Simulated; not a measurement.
# Where O_i (void) puts its levels in the gap of C (Fd-3m)

Charge states of O_i (void) in C (Fd-3m), set against the band edges. Model: a cell of 128 host atoms with 1 O put in.

Calculated with an electronic-structure code; place-levels on PBEsol runs: charge-transition levels and formation energies with image-charge correction and potential alignment at the atomic sites; PAW set soft_1.

**What experiment says.**

“Enhanced Electron Emission Performance and Air‐Surface Stability in ScO‐Terminated Diamond for Thermionic Energy Converters” (2024, pmc:11600692) quotes from earlier work for C, diamond (bulk crystal): band gap (experimental band gap used as input) 5.47 eV [Literature experimental gap used as input, no source or temperature given; indirect gap …].

Most raw output is cut from this account.

## Step 1: The starting structure

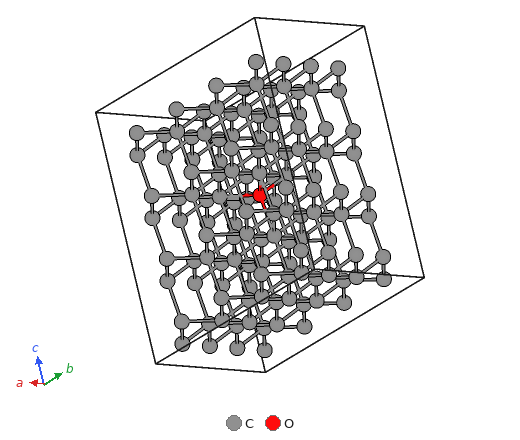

Start, viewed slightly off an axis; carbon grey, oxygen red.

The cell holds 129 atoms: 128 C and 1 O. Its edges and angles: a = 10.052 Å, b = 10.052 Å, c = 10.052 Å, α = 60.0°, β = 60.0°, γ = 60.0°. It derives from C (space group Fd-3m). Nearest the centre at fractional (0.188, 0.688, 0.688): O129 at 0.00 Å, C61 at 1.54 Å, C55 at 1.54 Å, C31 at 1.54 Å, C63 at 1.54 Å, C54 at 1.78 Å, C56 at 1.78 Å, C62 at 1.78 Å.

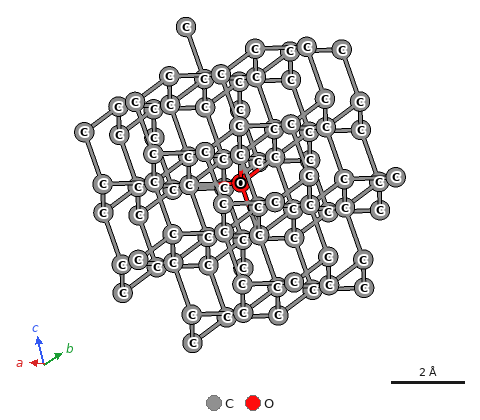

The atoms within 5 Å of the centre.

Known beforehand: the electronic dielectric constant, 5.87, and the static one, 5.87, from a response run on this crystal (DFPT, PBEsol) at that run's own cell.

The cell's shortest repeat is 10.1 Å.

## Step 2: What was run first

A transition level is the Fermi level at which two charge states cost the same, so each charge needs its own total energy, at its own relaxed structure.

Each atom starts 0.05 Å or so off its site in a random direction: a symmetric start keeps its symmetry, and would miss off-centre moves and Jahn–Teller distortions. Forces are taken at one point at (¼, ¼, ¼). The cell holds 2 electrons more than the neutral one, with a uniform background that keeps it neutral on the whole.

The sampling was tested on the host first: at the k-points planned (1x1x1 shifted 0.25 0.25 0.25) its energy lies 0.034 eV an atom from the dense-mesh value, so the final energies take a denser sampling.

One state's input; the others differ in charge, spin, start and seed, and in occupations where the table says so.

File qm2.relax/input.yaml:

```yaml
crystal:
  lattice:
    - [0.0, 1.77688093, 1.77688093]
    - [1.77688093, 0.0, 1.77688093]
    - [1.77688093, 1.77688093, 0.0]
  atoms:
    - { symbol: C, position: [0.0, 0.0, 0.0] }
    - { symbol: C, position: [0.25, 0.25, 0.25] }
  supercell: [4, 4, 4]
  defects: [{ interstitial: { symbol: O, position: [0.1875, 0.6875, 0.6875] } }]
total_charge: -2
basis:
  ecutwfc: 420
  xc_grid: 2
hamiltonian:
  xc: pbesol
  pseudopotentials: { kind: paw, paw: { folder: soft_1 }, xc_functional: pbe }
kpoints:
  mp_grid: { grid: [1, 1, 1], shift: [0.25, 0.25, 0.25] }
scf:
  occupations: { method: fixed }
  max_iter: 100
output:
  forces: true
  charged_corrections: { epsilon: 5.87, static_epsilon: 5.87 }
relax:
  f_tol: 0.02
  max_steps: 80
  random_displacement: { amplitude: 0.05, seed: 351 }
checkpoint:
  write: "../qm2.relax.run"
  compress: false
  write_wavefunctions: true
  write_every: 100000
```

Command:

```bash
> dft run input.yaml --threads 4 --pin off --max-ram 7536MiB --backend cpu --events-out ev --progress --plain --runs-dir out
```

Defect states can disperse in a cell of this size, so the energy is taken again at a 2×2×2 shifted mesh, on the relaxed structure.

The run of this state that the levels use, under PBEsol:

File qm2.point/input.yaml:

```yaml
crystal:
  checkpoint: "../qm2.relax.run"
  host: checkpoint
total_charge: -2
basis:
  ecutwfc: 420
  xc_grid: 2
hamiltonian:
  xc: pbesol
  pseudopotentials: { kind: paw, paw: { folder: soft_1 }, xc_functional: pbe }
kpoints:
  mp_grid: { grid: [2, 2, 2], shift: [0.5, 0.5, 0.5] }
scf:
  occupations: { method: fermi_dirac, width: 0.01 }
  max_iter: 100
output:
  forces: true
  eigenvalues: true
  charged_corrections:
    epsilon: 5.87
    static_epsilon: 5.87
    defect_position: [0.1875, 0.6875, 0.6875]
  eigenstates: { localisation: true }
  populations: true
  band_densities: [{ bands: [v1, v1] }, { bands: [c1, c1] }]
  write_density: true
  write_potential: true
  volumetric_format: npy
checkpoint:
  read: "../qm2.relax.run"
  write: "../qm2.point.run"
  compress: false
  write_wavefunctions: false
  write_every: 100000
```

Relaxations under PBEsol at one point at (¼, ¼, ¼); times on 4 threads of Arm Neoverse V1, shared host:

```tsv
charge	moment (μB)	occupations	outcome	steps	largest displacement against the far atoms (Å)	time
−2	0	fixed	converged	18	1.28	4.2 min
−1	1	fixed	converged	16	1.09	7.8 min
0	0	fixed	converged	25	1.10	6.1 min
−2	2	fixed	converged	20	1.10	10 min
```

Single points under PBEsol at a 2×2×2 shifted mesh; times on 4 threads of Arm Neoverse V1, shared host:

```tsv
charge	moment (μB)	occupations	outcome	time
−2	0	fermi-dirac	converged	2 min
−1	1	fermi-dirac	converged	4.4 min
0	0	fermi-dirac	converged	2.1 min
−2	2	fermi-dirac	converged	4.1 min
```

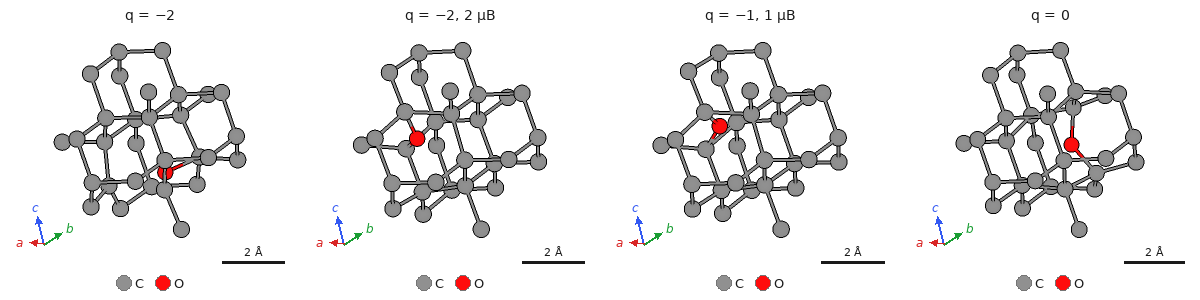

The structures near the centre after relaxation with PBEsol, by charge.

Distances (Å) from O129 to the nearest atoms after relaxation with PBEsol:

```tsv
charge	moment (μB)	1.	2.	3.	4.	5.	6.
−2	0	C 1.28	C 1.32	C 1.90	C 2.03	C 2.03	C 2.22
−2	2	C 1.28	C 1.28	C 1.87	C 1.87	C 2.11	C 2.11
−1	1	C 1.28	C 1.28	C 1.87	C 1.87	C 2.11	C 2.11
0	0	C 1.27	C 1.27	C 1.87	C 1.87	C 2.11	C 2.11
```

## Step 3: place-levels, PBEsol

A charged cell interacts with its images and the background, and its potential has another zero than the host's. place-levels removes the first by a point-charge model, screened by the static dielectric constant since the ions have relaxed around the charge, and the second by comparing potentials at atoms far from the defect.

The host is a run of the defect-free crystal in the same cutoffs, grids and k-points, so that basis and sampling errors cancel in part in the differences. The host is run in a cell of 2 atoms on a matching mesh. Its band edges are searched through the zone by a band path, so the gap is smaller than, or equal to, that on the mesh. Chemical potentials are energies per atom of O (O2 molecule), run with the same functional and cutoff.

File levels.point.yaml:

```yaml
host:
  run: host.point.run
states: [qm2.point.run, qm1_M1.point.run, q0.point.run, qm2_M2.point.run]
geometry_from:
  qm2.point.run: qm2.relax.run
  qm1_M1.point.run: qm1_M1.relax.run
  q0.point.run: q0.relax.run
  qm2_M2.point.run: qm2_M2.relax.run
  host.point.run: host.relax.run
chemical_potentials:
  O:
    energy: -558.291301
    dataset: <sha256 of the dataset>
epsilon: 5.87
static_epsilon: 5.87
vertical:
  - { from: qm2.point.run, to: qm2.point_neutral.run }
  - { from: qm1_M1.point.run, to: qm1_M1.point_neutral.run }
  - { from: qm2_M2.point.run, to: qm2_M2.point_neutral.run }
```

Command:

```bash
> dft place-levels levels.point.yaml -- --threads 4 --pin off --max-ram 7536MiB
```

It took 0.69 s on 4 threads of Arm Neoverse V1, shared host.

Levels between the charges placed, in eV above the valence top:

```tsv
	gap (eV)	(0/−1)	(−1/−2)
PBEsol	4.02	4.07	4.08
```

Corrections by state:

```tsv
charge	moment (μB)	image terms and alignment (eV)	band filling (eV)	ε used	over the lowest of its charge, as the program ranks them, band filling apart (eV)
0	0.0	0.000	-	-	0.000
−1	1.0	0.164	-0.462	5.87	0.000
−2	2.0	0.826	-1.549	5.87	0.000
−2	0.0	1.324	-	5.87	0.596
```

The charged structures listed were also run neutral, and place-levels reads from each pair, by the potential or the spins, how wide the charge is by which they differ; that can be the carrier of either run.

```tsv
charge	rms radius (Å)	spread where it is widest against the cell (Å)	wide from (Å)	reading
−1	4.6	2.68	1.42	wide
−2	5.3	3.10	1.42	wide
```

The neutral runs of these pairs need not share the spin of the lowest neutral state, and very wide values only mean spread over the cell.

From the program's caveats on the states, each cut to its opening words:

- charge −1 (1 μB): it parts from the run at its places by a charge that spreads by about 2.7 Å along one vector (1.4 Å or more is wide), by its potential at epsilon 5.87, taken [...]
- charge −1 (1 μB): a band-filling correction moves a carrier to the host's band edge, which changes its energy by -0.462 eV
- charge −2 (2 μB): it parts from the run at its places by a charge that spreads by about 3.1 Å along one vector (1.4 Å or more is wide), by its potential at epsilon 5.87, taken [...]
- charge −2 (2 μB): a band-filling correction moves a carrier to the host's band edge, which changes its energy by -1.549 eV
- charge −2 (2 μB): its moments are held at its close (magnetization.spin_locking), by a field of 0.097 eV a Bohr magneton, and its energy and levels are of the state that this [...]
- charge −2: it parts from the run at its places by a charge that spreads by about 2 Å along one vector (1.4 Å or more is wide), by its potential at epsilon 5.87, taken for [...]
- charge −2: the far atoms show a dipole or second moment of the defect's charge, for which the correction takes or leaves out 0.231 eV: further moments aren't read, and [...]

Formation energies (eV), elemental references (Δμ(O) = 0.00 eV):

```tsv
charge	Fermi level at the valence top	at the conduction bottom
0	7.22	7.22
−1	11.29	7.27
−2	15.37	7.33
```

## Step 4: The same at the relaxations' own k-points

The relaxations' own energies give the levels at their sampling, for comparison.

File levels.relax_mesh.yaml:

```yaml
host:
  run: host.relax.run
states: [qm2.relax.run, qm1_M1.relax.run, q0.relax.run, qm2_M2.relax.run]
chemical_potentials:
  O:
    energy: -558.291301
    dataset: <sha256 of the dataset>
```

Command:

```bash
> dft place-levels levels.relax_mesh.yaml -- --threads 4 --pin off --max-ram 7536MiB
```

The job ended after 0.22 s (4 threads).

Levels between neighbouring charges, in eV above the valence top:

```tsv
	gap (eV)	(0/−1)	(−1/−2)
one point at (¼, ¼, ¼)	4.01	4.33	4.70
a 2×2×2 shifted mesh	4.02	4.07	4.08
```

Going from one point at (¼, ¼, ¼) to a 2×2×2 shifted mesh moves formation energies against the elements by up to 0.48 eV; band-filling terms, which differ between samplings, are in these energies.

## Step 5: Outcome

```yaml
gap_of_the_host: 4.02 eV (PBEsol)
level_0_minus_1: 4.07 eV above the valence top, past the conduction bottom (4.53 eV above the valence top without the band-filling term)
level_minus_1_minus_2: 4.08 eV above the valence top, past the conduction bottom (5.17 eV above the valence top without the band-filling term)
lowest_of_the_charges_placed_just_above_the_valence_top_0p02_ev: 0
lowest_of_the_charges_placed_just_below_the_conduction_bottom_0p02_ev: 0
lowest_formation_energy_at_mid_gap_of_the_charges_run_elemental_references: 7.22 eV
```

**Reading.** Of the charges placed (−2, −1 and 0), 0 is the lowest from 0.02 eV above the valence top to 0.02 eV below the conduction bottom, a gap of 4.02 eV. Charges above 0 were not placed, so these runs say nothing of levels that involve them. States placed: 0 at 0 μB; −1 at 1 μB; −2 at 2 μB and 0 μB. Other spin states or structures, where not listed, weren't placed. The program finds carriers beyond a band edge of the host and adds a band-filling term at charge −2 (-1.55 eV) and −1 (-0.46 eV); steps to such a charge show no bound level, and a defect level inside a band would be read the same way. At charge −2, −1 and 0 the atom put in ends up to 1.3 Å from its starting place, so the name tells the start alone and the levels can join different sites. O is taken at its element; compounds, which aren't counted here, bound the chemical potentials and would shift these formation energies. Going from one point at (¼, ¼, ¼) to a 2×2×2 shifted mesh moves formation energies against the elements by up to 0.48 eV; band-filling terms, which differ between samplings, are in these energies. What this leaves open: PBEsol makes the gap too small and tends to spread out bound carriers; where a gas molecule sets a chemical potential or the host's formation energy, its binding is uncorrected; force components of up to 0.54 eV/Å remain in a run at the final settings.

Computed beside measured:

```
                             quantity  measured           PBEsol
band gap (least gap of the host) (eV)      5.47  4.02 (-1.45 eV)
```

Measured values from pmc:11600692 (2024).

**Verdict.** The band gap is off by -1.45 eV: a clear miss. Local and semilocal functionals usually give gaps below the measured ones. Zero-point and thermal motion shift the measured gap.

[Logs are printed without paths, hosts, clocks, repeated set-up lines and the standing remarks that a program may print on its own settings, such as how far it seeks lower states.]

[Hosts, paths, dates, database ids (printed as entryN), source tags and the programs' standing remarks are cut or masked in the printed files.]

[Where a table of states has a column of steps, it counts the stored structures, which are thinned; the runs took as many ionic steps or more.]

[A defect's name tells the site on which it was built; relaxed atoms can leave that site.]

[For some hosts the program warned that the k-mesh of the response run may be too coarse for force constants and the static dielectric constant; such warnings are not shown here.]
